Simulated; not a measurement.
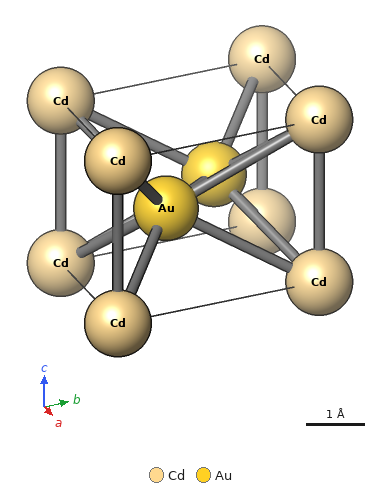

**Figure 1.** The input geometry (ball-and-stick view of the cell of the calculation, seen slightly off an axis). An atom can appear more than once, as a periodic image.

# Run report: CdAu2, geometry relaxation

CdAu2 (3 atoms in the cell), computed with DFT r2SCAN, scalar-relativistic, plane waves, PAW, no spin polarisation.

The structure was made by swapping elements on the sites of another compound; it need not be a known phase. It belongs to a series of runs on one base structure; here: Ba -> Cd on all its sites, cell and atoms relaxed.

Input file
```yaml
crystal:
  lattice:
    - [4.7264735281, 0.0, 0.0]
    - [-2.3632367641, 4.0932461457, 0.0]
    - [0.0, 0.0, 2.9017512731]
  atoms:
    - { symbol: Cd, position: [0.0, 0.0, 0.0] }
    - { symbol: Au, position: [0.3333333333, 0.6666666667, 0.5] }
    - { symbol: Au, position: [0.6666666667, 0.3333333333, 0.5] }
basis:
  ecutwfc: 500
kpoints:
  mp_grid: { grid: [12, 12, 14] }
hamiltonian:
  xc: r2scan
scf:
  occupations: { method: gaussian, width: 0.1 }
output:
  forces: true
  stress: true
  eigenvalues: true
relax:
  adjacent_minimum: "off"
  f_tol: 0.01
  max_steps: 60
  cell: { stress_tol: 0.1 }
```

Command:
```bash
dft run input.yaml --threads 1 --pin off --max-ram 2560MiB --backend cpu --events-out ev --progress --plain --runs-dir out
```

Output
```
Engine: dft, aarch64-unknown-linux-gnu
Pseudopotentials: kind: paw
Pseudopotential: Cd, paw, valence charge 20, recommended cutoff 500 eV (meta_gga), Cd.paw
Pseudopotential: Au, paw, valence charge 19, recommended cutoff 500 eV (meta_gga), Au.paw
Functional definition: r2SCAN
  parameter k0 = 0.174
  parameter k1 = 0.065
  parameter a1 = 4.9479
  exchange = r2scan_x(k0 = k0, k1 = k1, a1 = a1)
  correlation = r2scan_c
Crystal: 3 atoms, lattice volume = 56.139 Å³
Basis set: ecut = 500 eV, 1409 PW (Γ), exchange–correlation on 144×144×96 points (64 copies of the dense FFT grid, shifted against one another)
Bands: 35, of which v1, the nominal top of the filled ones, is band 29 counted from 1 (28 counted from 0)
Symmetry: 24 space group operations
Space group: P6/mmm (ITA 191), of the structure as read, at distance tolerance 3.8e-5 Å
k-points: 152 of 2016
Non-local potential: Cd, projectors of the file, l = 0: 3, l = 1: 2, l = 2: 2, l = 3: 1
Non-local potential: Au, projectors of the file, l = 0: 3, l = 1: 2, l = 2: 2, l = 3: 1
PAW form: soft (Blöchl's): semilocal exchange-correlation on the pseudo side does not see the compensation charge
PAW frozen core: Cd, regenerated for the run's functional (the file was generated under x = pbe(κ = 0.804, μ = 0.2195149727645171), c = pbe(β = 0.06672455060314922))
PAW frozen core: Au, regenerated for the run's functional (the file was generated under x = pbe(κ = 0.804, μ = 0.2195149727645171), c = pbe(β = 0.06672455060314922))
PAW one-centre angular grid: Cd, 590 points (default); XC on 160 Gauss nodes
PAW one-centre angular grid: Au, 590 points (default); XC on 160 Gauss nodes
Initial density: superposition of atomic densities (neutral atoms: chi_scale 0, normalization atom), corrected by the library's trained network
Initial wavefunctions: pseudopotential atomic-orbital guess
Functional: x = r2scan, c = r2scan; τ floored in thin density (d = 2e-4 eV/Å³)
SCF iter   1: F=—  HF=-34595.585157 eV  |F-HF|=—  |Δ(HF+E_count)|=         —  Δρ=1.25e-2  dr2=1.05e-1  dr2_τ=2.27e-2  ethr=1.77e-3  ⟨swp⟩=5.7  Hψ=18692  notcnv=0  defer=20
preconditioner: auto → Kerker (q_TF=auto, 2.743 Å⁻¹)  [metal: Δε(μ)=0.042 eV  Ē_g=12.092 eV  σ=0.100 eV  W_gap=0.23  n_scr=26 (ndim 8)  ℏωp=28.9 eV  f_vac=0.000  D(μ)=0.83/eV (n_scr^D=6)]
SCF iter   2: F=—  HF=-34595.572155 eV  |F-HF|=—  |Δ(HF+E_count)|=   1.30e-2  Δρ=5.28e-3  dr2=1.81e-2  dr2_τ=2.54e-3  ethr=1.81e-4  ⟨swp⟩=2.1  Hψ=7874  notcnv=0  defer=44
SCF iter   3: F=—  HF=-34595.572124 eV  |F-HF|=—  |Δ(HF+E_count)|=   3.07e-5  Δρ=1.95e-3  dr2=2.38e-3  dr2_τ=1.09e-4  ethr=3.13e-5  ⟨swp⟩=2.0  Hψ=6634  notcnv=0  defer=44
SCF iter   4: F=—  HF=-34595.572512 eV  |F-HF|=—  |Δ(HF+E_count)|=   3.87e-4  Δρ=5.56e-4  dr2=1.50e-4  dr2_τ=1.08e-5  ethr=4.10e-6  ⟨swp⟩=2.3  Hψ=8012  notcnv=0  defer=44
SCF iter   5: F=—  HF=-34595.572560 eV  |F-HF|=—  |Δ(HF+E_count)|=   4.84e-5  Δρ=1.58e-4  dr2=2.77e-5  dr2_τ=1.27e-6  ethr=2.59e-7  ⟨swp⟩=2.0  Hψ=8889  notcnv=0  defer=44
SCF iter   6: F=—  HF=-34595.572536 eV  |F-HF|=—  |Δ(HF+E_count)|=   2.35e-5  Δρ=5.84e-5  dr2=1.37e-6  dr2_τ=6.98e-8  ethr=4.78e-8  ⟨swp⟩=2.0  Hψ=7477  notcnv=0  defer=44
SCF iter   7: F=—  HF=-34595.572537 eV  |F-HF|=—  |Δ(HF+E_count)|=   2.87e-7  Δρ=2.43e-5  dr2=4.16e-7  dr2_τ=2.36e-8  ethr=2.36e-9  ⟨swp⟩=2.0  Hψ=9200  notcnv=0  defer=44
SCF iter   8: F=-34595.572537 eV  HF=-34595.572537 eV  |F-HF|=3.42e-10  |Δ(HF+E_count)|=   9.57e-9  Δρ=5.72e-6  dr2=2.40e-8  dr2_τ=9.71e-10  ethr=1.72e-10  ⟨swp⟩=6.9  Hψ=21667  notcnv=0
SCF 1 converged in 8 iterations: F = -34595.572537 eV  dr2 = 2.40e-8
  greatest PAW one-centre occupation: 1.003 electrons in one spin orbital (limit 2), on the Au atom at site 2 (counted from 0), in its partial waves of l = 0
relax step   1: F+E_penalty+E_count = -34595.57253670 eV  Δ(F+E_penalty+E_count) = +0.000e0 eV  max|allowed force component| = 7.401e-17 eV/Å  Δτ_max = 0.0000 Å  P = -0.004 GPa  Ω = 56.139 Å³  (8 SCF iters, dr2 threshold 1.00e-7 eV, accepted)
Crystal: 3 atoms, lattice volume = 56.087 Å³
Initial density: handed on by an earlier stage of this run
Initial wavefunctions: those handed on with the density
iter 1 solved again at ethr=2.62e-7 eV; its pass at ethr=3.10e-3 eV (dr2=1.52e-4 eV) is discarded
SCF iter   1: F=—  HF=-34595.569459 eV  |F-HF|=—  |Δ(HF+E_count)|=         —  Δρ=5.27e-4  dr2=1.35e-4  dr2_τ=3.42e-3  ethr=2.62e-7  ⟨swp⟩=2.8  Hψ=27836  notcnv=0
preconditioner: auto → Kerker (q_TF=auto, 2.744 Å⁻¹)  [metal: Δε(μ)=0.053 eV  Ē_g=12.023 eV  σ=0.100 eV  W_gap=0.29  n_scr=26 (ndim 8)  ℏωp=28.9 eV  f_vac=0.000  D(μ)=0.83/eV (n_scr^D=6)]
SCF iter   2: F=—  HF=-34595.572958 eV  |F-HF|=—  |Δ(HF+E_count)|=   3.50e-3  Δρ=2.78e-4  dr2=3.08e-5  dr2_τ=2.65e-6  ethr=2.33e-7  ⟨swp⟩=2.2  Hψ=9760  notcnv=0
SCF iter   3: F=—  HF=-34595.572959 eV  |F-HF|=—  |Δ(HF+E_count)|=   1.71e-6  Δρ=1.52e-4  dr2=1.21e-5  dr2_τ=7.01e-7  ethr=5.31e-8  ⟨swp⟩=1.3  Hψ=5396  notcnv=0
SCF iter   4: F=—  HF=-34595.572959 eV  |F-HF|=—  |Δ(HF+E_count)|=   3.91e-7  Δρ=2.58e-5  dr2=4.83e-7  dr2_τ=2.59e-8  ethr=2.09e-8  ⟨swp⟩=2.0  Hψ=7171  notcnv=0
SCF iter   5: F=-34595.572959 eV  HF=-34595.572959 eV  |F-HF|=3.49e-8  |Δ(HF+E_count)|=   5.33e-9  Δρ=9.94e-6  dr2=9.20e-8  dr2_τ=5.50e-9  ethr=5.17e-10  ⟨swp⟩=5.1  Hψ=20329  notcnv=0
SCF 2 converged in 5 iterations: F = -34595.572959 eV  dr2 = 9.20e-8
relax step   2: F+E_penalty+E_count = -34595.57295884 eV  Δ(F+E_penalty+E_count) = -4.221e-4 eV  max|allowed force component| = 1.850e-17 eV/Å  Δτ_max = 0.0000 Å  P = +0.006 GPa  Ω = 56.087 Å³  energy of the carried Pulay correction = +2.730e-5 eV  (5 SCF iters, dr2 threshold 3.00e-7 eV, accepted)
Crystal: 3 atoms, lattice volume = 56.104 Å³
iter 1 solved again at ethr=2.41e-8 eV; its pass at ethr=3.10e-3 eV (dr2=1.40e-5 eV) is discarded
SCF iter   1: F=—  HF=-34595.572757 eV  |F-HF|=—  |Δ(HF+E_count)|=         —  Δρ=1.43e-4  dr2=9.85e-6  dr2_τ=2.42e-4  ethr=2.41e-8  ⟨swp⟩=3.0  Hψ=24591  notcnv=0
preconditioner: auto → Kerker (q_TF=auto, 2.743 Å⁻¹)  [metal: Δε(μ)=0.059 eV  Ē_g=12.021 eV  σ=0.100 eV  W_gap=0.32  n_scr=26 (ndim 8)  ℏωp=28.9 eV  f_vac=0.000  D(μ)=0.83/eV (n_scr^D=6)]
SCF iter   2: F=—  HF=-34595.573005 eV  |F-HF|=—  |Δ(HF+E_count)|=   2.48e-4  Δρ=7.57e-5  dr2=2.07e-6  dr2_τ=2.23e-7  ethr=1.70e-8  ⟨swp⟩=2.2  Hψ=9761  notcnv=0
SCF iter   3: F=—  HF=-34595.573005 eV  |F-HF|=—  |Δ(HF+E_count)|=   1.69e-7  Δρ=4.35e-5  dr2=8.47e-7  dr2_τ=5.54e-8  ethr=3.56e-9  ⟨swp⟩=1.3  Hψ=5399  notcnv=0
SCF iter   4: F=-34595.573005 eV  HF=-34595.573005 eV  |F-HF|=7.25e-9  |Δ(HF+E_count)|=   1.29e-8  Δρ=5.97e-6  dr2=2.61e-8  dr2_τ=2.08e-9  ethr=1.42e-10  ⟨swp⟩=3.2  Hψ=22059  notcnv=0
SCF 3 converged in 4 iterations: F = -34595.573005 eV  dr2 = 2.61e-8
relax step   3: F+E_penalty+E_count = -34595.57300512 eV  Δ(F+E_penalty+E_count) = -4.627e-5 eV  max|allowed force component| = 4.009e-17 eV/Å  Δτ_max = 0.0000 Å  P = -0.006 GPa  Ω = 56.104 Å³  energy of the carried Pulay correction = +1.804e-5 eV  (4 SCF iters, dr2 threshold 8.26e-8 eV, accepted)
Initial wavefunctions: pseudopotential atomic-orbital guess (no wavefunctions were taken with the density)
iter 1 solved again at ethr=4.03e-9 eV; its pass at ethr=3.10e-3 eV (dr2=2.34e-6 eV) is discarded
SCF iter   1: F=—  HF=-34595.572878 eV  |F-HF|=—  |Δ(HF+E_count)|=         —  Δρ=1.58e-4  dr2=2.66e-7  dr2_τ=7.04e-8  ethr=4.03e-9  ⟨swp⟩=4.0  Hψ=35283  notcnv=0
preconditioner: auto → Kerker (q_TF=auto, 2.743 Å⁻¹)  [metal: Δε(μ)=0.057 eV  Ē_g=12.021 eV  σ=0.100 eV  W_gap=0.31  n_scr=26 (ndim 8)  ℏωp=28.9 eV  f_vac=0.000  D(μ)=0.83/eV (n_scr^D=6)]
SCF iter   2: F=—  HF=-34595.572954 eV  |F-HF|=—  |Δ(HF+E_count)|=   7.58e-5  Δρ=8.03e-5  dr2=7.72e-8  dr2_τ=1.31e-6  ethr=4.59e-10  ⟨swp⟩=2.0  Hψ=7641  notcnv=0
SCF iter   3: F=—  HF=-34595.572986 eV  |F-HF|=—  |Δ(HF+E_count)|=   3.25e-5  Δρ=1.82e-6  dr2=3.60e-9  dr2_τ=1.58e-10  ethr=1.33e-10  ⟨swp⟩=2.0  Hψ=7892  notcnv=0
SCF iter   4: F=—  HF=-34595.572986 eV  |F-HF|=—  |Δ(HF+E_count)|=   1.98e-9  Δρ=5.95e-7  dr2=4.12e-10  dr2_τ=3.72e-11  ethr=6.21e-12  ⟨swp⟩=2.0  Hψ=7746  notcnv=0
SCF iter   5: F=-34595.572986 eV  HF=-34595.572986 eV  |F-HF|=7.28e-11  |Δ(HF+E_count)|=  8.00e-11  Δρ=1.95e-7  dr2=2.11e-11  dr2_τ=2.90e-12  ethr=1.00e-12  ⟨swp⟩=4.6  Hψ=17795  notcnv=0
SCF 4 converged in 5 iterations: F = -34595.572986 eV  dr2 = 2.11e-11
relax step   4: F+E_penalty+E_count = -34595.57298618 eV  Δ(F+E_penalty+E_count) = +1.893e-5 eV  max|allowed force component| = 3.701e-17 eV/Å  Δτ_max = 0.0000 Å  P = -0.006 GPa  Ω = 56.104 Å³  stress off target by 1.20e-2 GPa  SCF on the basis re-selected at this cell (its energy is not comparable with the rows above)  (5 SCF iters)
```

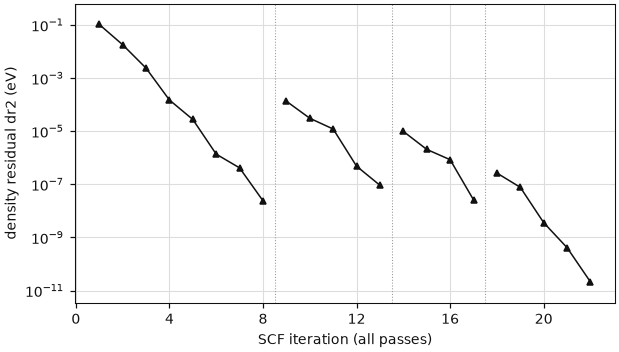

**Figure 2.** Convergence of the self-consistent field: density residual dr2 against the SCF iteration. The dotted lines part the SCF passes of the relaxation: geometry steps, rejected trials and re-solves on a re-selected basis. The passes take 8, 5, 4 and 5 iterations.

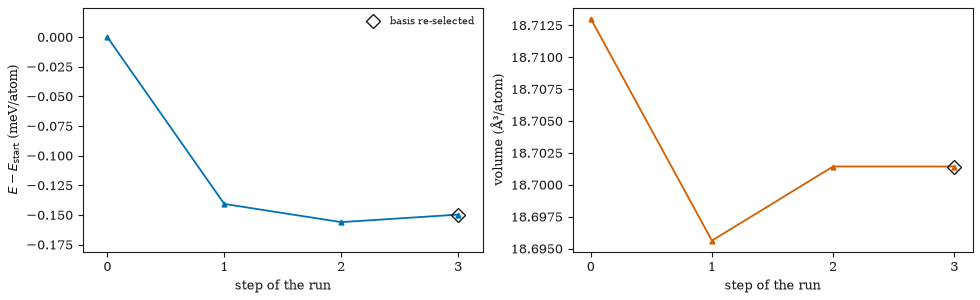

**Figure 3.** Progress of the relaxation, step by step (the first geometry is step 0 here and step 1 in the log). The atoms keep their places relative to the cell (all moves are under 0.005 Å). The volume changes by −0.1 %, with a = b 4.726 → 4.734 Å (+0.2 %), c 2.902 → 2.891 Å (−0.4 %). Among the contacts that change: Cd1–Cd1 2.902 → 2.891 Å, Au2–Au2 2.902 → 2.891 Å, Au2–Au3 2.729 → 2.733 Å. The space group stays P6/mmm (No. 191). Over 2 geometry steps the energy falls by 0.2 meV per atom. All forces vanish by symmetry, so only the cell relaxes. Pressure: 0.00 GPa at the start and −0.01 GPa at the end. A last SCF at the same geometry on a re-selected plane-wave basis shifts the energy by +0.0 meV per atom. (Atoms are counted from 1 in the order of the input.)

```
basis re-selected at this cell: Δ(F+E_penalty+E_count) = +1.893e-5 eV, ΔP = -0.001 GPa vs the last step (what re-selecting the basis moved, of the pressure what is left beyond the Pulay correction that the steps carried, after the strain that the cell walked since its last selection, with what the two solves' SCF thresholds leave and, on support functions, any second-order correction that the steps lacked; it is no measure of the basis error at this ecutwfc). This SCF's stress stands 1.20e-2 GPa from its target on what of the cell is left free (relax.cell.stress_tol is 1.00e-1 GPa) and its largest allowed force component is 3.70e-17 eV/Å (relax.f_tol is 1.00e-2 eV/Å): within both
SCF converged after 5 iterations
Free energy (F): -34595.572986 eV
Harris-Foulkes:  -34595.572986 eV  (|F-HF|=7.28e-11)
Internal energy: -34595.568828 eV  (E = F + TS)
E sigma→0 (E₀):  -34595.570907 eV
Entropy (-TS):   -0.004158 eV (-1.386 meV/atom)
Fermi energy:    17.941320 eV
--- Per-component energies (eV) ---
  E_band       = -899.004651
  E_kinetic    = 1716.438521
  E_local      = -6407.516177  (includes V_loc(G=0)·N_el)
  E_nonlocal   = 184.068929
  E_hartree    = 2859.883208
  E_xc         = -605.371543
  E_vxc        = -860.968301  (∫ρ·V_xc dr)
  E_paw        = -23567.349141  (= ΣΔE_a)
  E_vpaw       = -1310.319030  (= ΣTr[D̂ρ^β])
  E_aug_tail   = 0.001436  (compensation charges beyond the density's cutoff)
  E_vtau       = 59.523529  (kinetic-family band-sum trace: ∫τ·v_τ [+ j·A + Jᵃ·Aᵃ] dr)
  E_ewald      = -8774.806643
  E_core_change = -0.917418  (= ΣΔE_core)
  E_smearing   = -0.004158  (= −TS)
  E_closure    = -0.000000  (closes the sum)
  Σ components = -34595.572986   (vs F -34595.572986, Δ=0.00e0)
--- Forces (eV/Å), atoms counted from 1 ---
  atom   1  Cd     0.00000000     0.00000000     0.00000000
  atom   2  Au     0.00000000    -0.00000000     0.00000000
  atom   3  Au     0.00000000     0.00000000     0.00000000
  max |Σ_I F_I| component: 8.33e-17 eV/Å
--- Stress (GPa, compression-positive) ---
       -0.003397       0.000000       0.000000
        0.000000      -0.003397       0.000000
        0.000000       0.000000      -0.011978
  P = ⅓ Tr σ = -0.0063 GPa (-0.063 kbar)
--- Band table (eV; the first three rows and the last of 152) ---
  k-point 0: bands = ["-89.7616", "-89.7463", "-87.9136", "-48.0694", "-48.0423", "-48.0423", "-40.7169", "-40.7169", "-40.5580", "-40.5580", "-40.5333", "-40.5044", "7.7949", "8.3845", "8.6180", "8.6180", "9.0088", "9.0088", "11.7969", "12.4148", "12.7415", "12.7415", "12.9997", "12.9997", "14.0209", "14.0209", "15.0963", "15.0963", "19.9329", "21.3331", "21.5680", "21.5680", "22.2745", "22.2745", "28.2423"]
  k-point 1: bands = ["-89.7614", "-89.7461", "-87.9134", "-48.0721", "-48.0421", "-48.0421", "-40.7164", "-40.7164", "-40.5575", "-40.5575", "-40.5395", "-40.5103", "7.8701", "8.4825", "8.6170", "8.6170", "8.9567", "8.9567", "11.8853", "12.5631", "12.7952", "12.7952", "13.0026", "13.0026", "13.9393", "13.9393", "15.0282", "15.0282", "19.9745", "21.3720", "21.7240", "21.7240", "22.3845", "22.3845", "27.3980"]
  k-point 2: bands = ["-89.7608", "-89.7455", "-87.9129", "-48.0796", "-48.0414", "-48.0414", "-40.7148", "-40.7148", "-40.5566", "-40.5563", "-40.5563", "-40.5268", "8.0741", "8.6136", "8.6136", "8.7756", "8.8179", "8.8179", "12.1485", "12.9385", "12.9385", "12.9950", "13.0042", "13.0042", "13.7329", "13.7329", "14.8445", "14.8445", "20.1064", "21.4934", "22.1542", "22.1542", "22.7004", "22.7004", "25.6415"]
  k-point 151: bands = ["-89.7497", "-89.7497", "-87.9101", "-48.1236", "-48.0378", "-48.0378", "-40.7214", "-40.6394", "-40.6394", "-40.6275", "-40.6275", "-40.5328", "8.1577", "8.1577", "8.7757", "8.7757", "9.0868", "11.6450", "11.8713", "12.5191", "12.5191", "12.6486", "12.6486", "14.1619", "15.3716", "15.3716", "15.6601", "17.3833", "19.4935", "19.4935", "19.8641", "19.8641", "20.5462", "28.3114", "28.7953"]
--- Relaxed structure (3 steps of the walk, 3 accepted, 1 SCFs on fresh bases) ---
  F+E_penalty+E_count = -34595.57298618 eV   max|allowed force component| = 3.701e-17 eV/Å   (the final SCF, on the basis selected at the relaxed cell)
  cell:  # Å, volume = 56.1043 Å³
    - [4.7336000513738385, 2.891095161100326e-11, 0.0]
    - [-2.366800025711957, 4.099417895830611, 0.0]
    - [0.0, 0.0, 2.8912294872066817]
  atoms:
    - { symbol: Cd, position: [-1.4960853310083461e-34, -7.057711199705329e-35, 0.0] }
    - { symbol: Au, position: [0.33333333333333337, 0.6666666666666667, 0.49999999999999994] }
    - { symbol: Au, position: [0.6666666666666667, 0.33333333333333337, 0.49999999999999994] }
```

Trajectory as extended XYZ (Å, eV, eV/Å), 4 frames, from step=1 to step=4
```
3
Lattice="4.7265 0.0000 0.0000 -2.3632 4.0932 0.0000 0.0000 0.0000 2.9018" Properties=species:S:1:pos:R:3:forces:R:3 step=1 energy=-34595.57254 pressure_GPa=-0.00
Cd    0.0000    0.0000    0.0000    0.0000   0.0000   0.0000
Au    0.0000    2.7288    1.4509    0.0000   0.0000   0.0000
Au    2.3632    1.3644    1.4509    0.0000   0.0000   0.0000
3
Lattice="4.7360 0.0000 0.0000 -2.3680 4.1015 0.0000 0.0000 0.0000 2.8874" Properties=species:S:1:pos:R:3:forces:R:3 step=2 energy=-34595.57296 pressure_GPa=0.01
Cd    0.0000    0.0000    0.0000    0.0000   0.0000   0.0000
Au    0.0000    2.7343    1.4437    0.0000   0.0000   0.0000
Au    2.3680    1.3672    1.4437    0.0000   0.0000   0.0000
3
Lattice="4.7336 0.0000 0.0000 -2.3668 4.0994 0.0000 0.0000 0.0000 2.8912" Properties=species:S:1:pos:R:3:forces:R:3 step=3 energy=-34595.57300 pressure_GPa=-0.01
Cd    0.0000    0.0000    0.0000    0.0000   0.0000   0.0000
Au    0.0000    2.7329    1.4456    0.0000   0.0000   0.0000
Au    2.3668    1.3665    1.4456    0.0000   0.0000   0.0000
3
Lattice="4.7336 0.0000 0.0000 -2.3668 4.0994 0.0000 0.0000 0.0000 2.8912" Properties=species:S:1:pos:R:3:forces:R:3 step=4 energy=-34595.57299 pressure_GPa=-0.01
Cd    0.0000    0.0000    0.0000    0.0000   0.0000   0.0000
Au    0.0000    2.7329    1.4456    0.0000   0.0000   0.0000
Au    2.3668    1.3665    1.4456    0.0000   0.0000   0.0000
```

Summary

| quantity | value |
| --- | --- |
| outcome | converged |
| space group (tolerance 0.01 Å) | P6/mmm (191) |
| electrons treated | 58 |
| free energy | −34595.5730 eV |
| Fermi energy | 17.941 eV |
| gap on the k-point mesh | none (metallic) |
| pressure | −0.01 GPa |
| final volume | 56.10 Å³ |
| largest force (length of the vector) at the end | under 0.001 eV/Å |
| final cell | a = 4.734 Å, b = 4.734 Å, c = 2.891 Å, α = 90.00°, β = 90.00°, γ = 120.00° |
| hardware | 1 thread of Arm Neoverse V2, 24 GiB of memory available, shared host |
| wall time | 1.9 min |
| peak memory | 0.68 GiB |

Spin–orbit coupling is left out, which matters for Au.
